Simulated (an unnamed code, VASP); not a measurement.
## Fe (Iron-alpha): VASP beside the unnamed code

Wanted: the spread between two codes on one cell, functional and k mesh. The cell comes out of the VASP series on this material, whose earlier steps may have relaxed, scaled or displaced it; both programs get it as it stands.

Main program and level: unnamed code; plane waves, with VASP 6.6.1 beside it; relaxation of cell and atoms at PBEsol and zone-centre phonons at PBEsol.

## Step 1: The structure

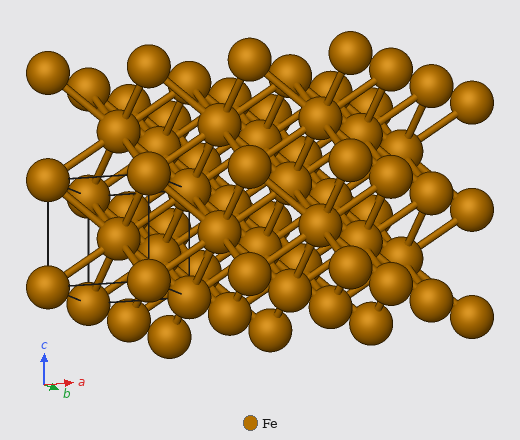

The cell as given, from a free direction (iron orange). 3×3×2 cells are drawn. This picture shows the conventional cell, with its axes. Some periodic images of atoms are drawn too.

## Step 2: VASP: relaxation of cell and atoms, PBEsol

The relaxed volume is the usual yardstick between codes: its relative difference is about their pressure difference at one cell divided by the bulk modulus.

Lines of VASP's logs that name or quote its potential files are left out.

INCAR reads:

```
SYSTEM = Fe
PREC = Accurate
ENCUT = 400
EDIFF = 1E-06
NELM = 100
ISMEAR = 1
SIGMA = 0.2
LREAL = .FALSE.
ALGO = Normal
GGA = PS
NBANDS = 12
ISPIN = 2
MAGMOM = 2.24
LASPH = .TRUE.
LMAXMIX = 4
LORBIT = 11
LWAVE = .FALSE.
LCHARG = .FALSE.
KPAR = 4
IBRION = 2
NSW = 60
ISIF = 3
EDIFFG = -0.01
```

POSCAR reads:

```
Fe
1.0
   -1.3912983545      1.3912983545      1.3912983545
    1.3912983545     -1.3912983545      1.3912983545
    1.3912983545      1.3912983545     -1.3912983545
Fe
1
Direct
    0.0000000000      0.0000000000      0.0000000000
```

KPOINTS reads:

```
Automatic mesh
0
Gamma
13 13 13
0 0 0
```

The projector-augmented-wave data sets are Fe (PBE family, release 64).

Launch:

```
$ mpirun -np 4 vasp_std
```

Numbers of over 12 decimals in the logs are rounded to 6 here.

The program printed:

```text
[banner, memory and clock lines left out]
running    4 mpi-ranks, on    1 nodes
 distrk:  each k-point on    1 cores,    4 groups
 distr:  one band on    1 cores,    1 groups

 POSCAR found type information on POSCAR Fe
 POSCAR found :  1 types and       1 ions
|                                                                             |
|               ----> ADVICE to this user running VASP <----                  |
|                                                                             |
|     You enforced a specific xc type in the INCAR file but a different       |
|     [... a line on the potential file left out ...]
|     I HOPE YOU KNOW WHAT YOU ARE DOING!                                     |
|                                                                             |

 LDA part: xc-table for (Slater+PW92), standard interpolation
 POSCAR, INCAR and KPOINTS ok, starting setup
 FFT: planning ... GRIDC
 FFT: planning ... GRID_SOFT
 FFT: planning ... GRID
 WAVECAR not read
 entering main loop
       N       E                     dE             d eps       ncg     rms          rms(c)
DAV:   1     0.154151881256E+02    0.15415E+02   -0.33475E+03  4444   0.674E+02
DAV:   2    -0.957123796307E+01   -0.24986E+02   -0.22981E+02  4248   0.119E+02
DAV:   3    -0.101301015813E+02   -0.55886E+00   -0.55747E+00  4700   0.204E+01
DAV:   4    -0.101318665005E+02   -0.17649E-02   -0.17648E-02  4504   0.104E+00
DAV:   5    -0.101318765002E+02   -0.99997E-05   -0.10000E-04  4648   0.809E-02    0.127E+01
DAV:   6    -0.899126896732E+01    0.11406E+01   -0.10925E+01  4516   0.444E+01    0.501E+00
DAV:   7    -0.893738691435E+01    0.53882E-01   -0.57104E-01  4664   0.985E+00    0.323E+00
DAV:   8    -0.892812627087E+01    0.92606E-02   -0.50869E-03  4816   0.475E-01    0.137E+00
DAV:   9    -0.891971600733E+01    0.84103E-02   -0.48041E-03  5312   0.388E-01    0.316E-01
DAV:  10    -0.891949472114E+01    0.22129E-03   -0.52667E-04  4544   0.231E-01    0.815E-02
DAV:  11    -0.891949521669E+01   -0.49555E-06   -0.48506E-05  4532   0.795E-02    0.255E-02
DAV:  12    -0.891949693668E+01   -0.17200E-05   -0.22622E-06  4412   0.204E-02    0.947E-03
DAV:  13    -0.891949915698E+01   -0.22203E-05   -0.12579E-06  3424   0.140E-02    0.192E-03
DAV:  14    -0.891949891931E+01    0.23767E-06   -0.31968E-08  2096   0.184E-03
   1 F= -.89194989E+01 E0= -.89188249E+01  d E =-.891950E+01  mag=     2.0616
 curvature:   0.00 expect dE= 0.000E+00 dE for cont linesearch  0.000E+00
 trial: gam= 0.00000 g(F)=  0.166E-62 g(S)=  0.651E-04 ort = 0.000E+00 (trialstep = 0.100E+01)
 search vector abs. value=  0.651E-04
 bond charge predicted
       N       E                     dE             d eps       ncg     rms          rms(c)
DAV:   1    -0.892023579735E+01   -0.73664E-03   -0.13013E-02  4484   0.171E+00    0.263E-01
DAV:   2    -0.891957134921E+01    0.66445E-03   -0.64145E-03  4560   0.980E-01    0.225E-01
DAV:   3    -0.891950522412E+01    0.66125E-04   -0.38980E-04  4668   0.257E-01    0.850E-02
DAV:   4    -0.891949837063E+01    0.68535E-05   -0.42821E-06  4644   0.277E-02    0.190E-02
DAV:   5    -0.891949332053E+01    0.50501E-05   -0.70629E-06  4572   0.223E-02    0.311E-03
DAV:   6    -0.891949327135E+01    0.49187E-07   -0.23843E-07  2096   0.407E-03
   2 F= -.89194933E+01 E0= -.89188304E+01  d E =0.564796E-05  mag=     2.0577
 trial-energy change:    0.000006  1 .order    0.000006   -0.000065    0.000078
 step:   0.4552(harm=  0.4552)  dis= 0.00000  next Energy=    -8.919514 (dE=-0.148E-04)
 bond charge predicted
       N       E                     dE             d eps       ncg     rms          rms(c)
DAV:   1    -0.891973680572E+01   -0.24349E-03   -0.38730E-03  4476   0.934E-01    0.142E-01
DAV:   2    -0.891953672960E+01    0.20008E-03   -0.18832E-03  4556   0.528E-01    0.120E-01
DAV:   3    -0.891951947069E+01    0.17259E-04   -0.10766E-04  4660   0.135E-01    0.467E-02
DAV:   4    -0.891951698194E+01    0.24887E-05   -0.11073E-06  3772   0.140E-02    0.105E-02
DAV:   5    -0.891951431854E+01    0.26634E-05   -0.21470E-06  3848   0.112E-02    0.161E-03
DAV:   6    -0.891951445263E+01   -0.13409E-06   -0.58892E-08  2024   0.189E-03
   3 F= -.89195145E+01 E0= -.89188447E+01  d E =-.155333E-04  mag=     2.0598
 curvature:  -0.23 expect dE=-0.650E-07 dE for cont linesearch -0.650E-07
 trial: gam= 0.00000 g(F)=  0.685E-63 g(S)=  0.286E-06 ort =-0.431E-05 (trialstep = 0.891E+00)
 search vector abs. value=  0.286E-06
 reached required accuracy - stopping structural energy minimisation
```

From OUTCAR (step 2):

```text
ion  position               nearest neighbor table
   1  0.000  0.000  0.000-

  LATTYP: Found a body centered cubic cell.
 ALAT       =     2.7825967090

 Subroutine GETGRP returns: Found 48 space group operations
 (whereof 48 operations were pure point group operations)

The static configuration has the point symmetry O_h .

 Found     84 irreducible k-points:

   k-points           NKPTS =     84   k-points in BZ     NKDIM =     84   number of bands    NBANDS=     12

   dimension x,y,z NGX =    16 NGY =   16 NGZ =   16
   dimension x,y,z NGXF=    32 NGYF=   32 NGZF=   32

   ENCUT  =  400.0 eV  29.40 Ry    5.42 a.u.   3.93  3.93  3.93*2*pi/ulx,y,z

   NELECT =       8.0000    total number of electrons

 k-points in reciprocal lattice and weights: Automatic mesh
   0.00000000  0.00000000  0.00000000       0.000
   0.07692308  0.00000000  0.00000000       0.005
   0.15384615  0.00000000  0.00000000       0.005
   0.23076923  0.00000000  0.00000000       0.005
   0.30769231  0.00000000  0.00000000       0.005
   0.38461538  0.00000000  0.00000000       0.005
   0.46153846  0.00000000  0.00000000       0.005
   0.07692308  0.07692308  0.00000000       0.011
   0.15384615  0.07692308 -0.00000000       0.022
[...]
-0.46153846 -0.46153846  0.38461538       0.004
  -0.46153846  0.46153846  0.46153846       0.003

 average (electrostatic) potential at core
       1 -42.6943

 E-fermi :   6.3021

 spin component 1
 k-point     1 :       0.0000    0.0000    0.0000
  band No.  band energies     occupation
    ...
      2       3.8492      1.00000
      3       3.8492      1.00000
      4       3.8492      1.00000
      5       5.2139      1.00000
      6       5.2139      1.00000
      7      31.7105      0.00000
      8      31.7105      0.00000
      9      31.7105      0.00000
     10      37.1769      0.00000
     11      37.1769      0.00000
    ...

 k-point     2 :       0.0769    0.0000    0.0000
  band No.  band energies     occupation
    ...
      2       3.7758      1.00000
      3       3.8416      1.00000
      4       3.9926      1.00000
      5       5.1423      1.00000
      6       5.2203      1.00000
      7      30.2274      0.00000
      8      31.3552      0.00000
      9      31.5789      0.00000
     10      36.4376      0.00000
     11      37.2164      0.00000
    ...

 k-point     3 :       0.1538    0.0000    0.0000
  band No.  band energies     occupation
    ...
      2       3.5761      1.00000
      3       3.7821      1.00000
      4       4.4016      1.00000
      5       5.0192      1.00000
      6       5.2410      1.00000
      7      27.1196      0.00000
      8      30.1089      0.00000
      9      31.2843      0.00000
     10      34.4840      0.00000
     11      35.8080      0.00000
    ...

 k-point     4 :       0.2308    0.0000    0.0000
  band No.  band energies     occupation
    ...
      2       3.3028      1.00000
      3       3.6842      1.00000
      4       5.0090      1.00000
      5       5.0140      1.00000
      6       5.2796      1.00000
      7      23.5262      0.00000
      8      28.4016      0.00000
      9      30.9792      0.00000
     10      31.9814      0.00000
     11      34.9171      0.00000
    ...

 k-point     5 :       0.3077    0.0000    0.0000
  band No.  band energies     occupation
    ...
      2       3.0230      1.00000
      3       3.9198      1.00000
      4       5.1277      1.00000
      5       5.3336      1.00000
      6       5.7183      1.00015
      7      19.9375      0.00000
      8      26.8323      0.00000
      9      29.8425      0.00000
     10      30.7385      0.00000
     11      34.5590      0.00000
    ...

 k-point     6 :       0.3846    0.0000    0.0000
  band No.  band energies     occupation
      1       0.9468      1.00000
      2       2.7986      1.00000
      3       4.8955      1.00000
      4       5.3790      1.00000
      5       5.3891      1.00000
      6       6.3557      0.28166
      7      16.7051      0.00000
      8      25.6783      0.00000
      9      28.2416      0.00000
     10      30.5808      0.00000
    ...

  Total        0.0014048      0.0014048      0.0014048      0.0000000     -0.0000000      0.0000000
  in kB        0.2092211      0.2092211      0.2092211      0.0000000     -0.0000000      0.0000000
  external PRESSURE =       0.2092211 kB  Pullay stress =       0.0000000 kB

  energy-cutoff  :      400.00
  volume of cell :       10.76
      direct lattice vectors                 reciprocal lattice vectors
    -1.390650536  1.390650536  1.390650536     0.000000000  0.359543959  0.359543959
     1.390650536 -1.390650536  1.390650536     0.359543959  0.000000000  0.359543959
     1.390650536  1.390650536 -1.390650536     0.359543959  0.359543959  0.000000000

 POSITION                                       TOTAL-FORCE (eV/Angst)
 -----------------------------------------------------------------------------------
      0.00000      0.00000      0.00000        -0.000000     -0.000000      0.000000
 -----------------------------------------------------------------------------------
    total drift:                                0.000000     -0.000000      0.000000

  FREE ENERGIE OF THE ION-ELECTRON SYSTEM (eV)
  ---------------------------------------------------
  free  energy   TOTEN  =        -8.9195144526 eV

  energy  without entropy=       -8.9175051763  energy(sigma->0) =       -8.91884469

 reached required accuracy - stopping structural energy minimisation

 total charge
# of ion       s       p       d       tot
------------------------------------------
    1        0.514   0.595   6.283   7.392

 magnetization (x)
# of ion       s       p       d       tot
------------------------------------------
    1       -0.013  -0.051   2.105   2.041

[... 6 further parts left out ...]
```

(Continued in part 2 of 2.)

[Lines on the potential files, build, host, timing and source positions are cut from VASP's logs without a mark.]

[Logs are printed without paths, hosts, clocks, repeated set-up lines and the standing remarks that a program may print on its own settings, such as how far it seeks lower states.]

[Hosts, paths, dates, database ids (printed as entryN), source tags and the programs' standing remarks are cut or masked in the printed files.]
